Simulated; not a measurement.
# Which phonons couple to the electrons of Hf

Hf, cubic, space group Fm3̄m (No. 225), with a = 4.339 Å. Computed with LDA: phonons by linear response on 4 × 4 × 4 wavevectors.

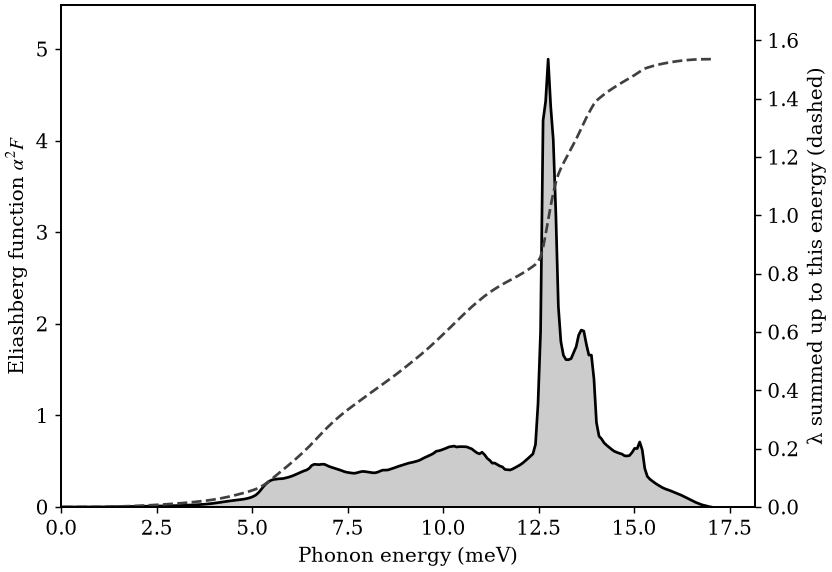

α²F counts the phonons at each energy, weighted by how strongly they scatter electrons at the Fermi level; λ is twice the integral of α²F(ω)/ω. The dashed line ends at λ = 1.54. Half of it comes from phonons under 11.6 meV. The logarithmic mean of the phonon energies, weighted by the coupling, is 10.1 meV.

Spin–orbit coupling is left out; with Hf in the crystal it can change these values noticeably.

Hf normally takes another structure (P6₃/mmc).

The underlying crystal structure is not the ambient form of Hf, or its cell was measured under non-ambient conditions.

Cost of the run (DFPT phonons and electron-phonon coupling, LDA, Hf, 1 atom, k-mesh 12×12×12, cutoff 789.1 eV, q-mesh 4×4×4): 2.1 min of wall time on 4 threads of Arm Neoverse V2, shared host.
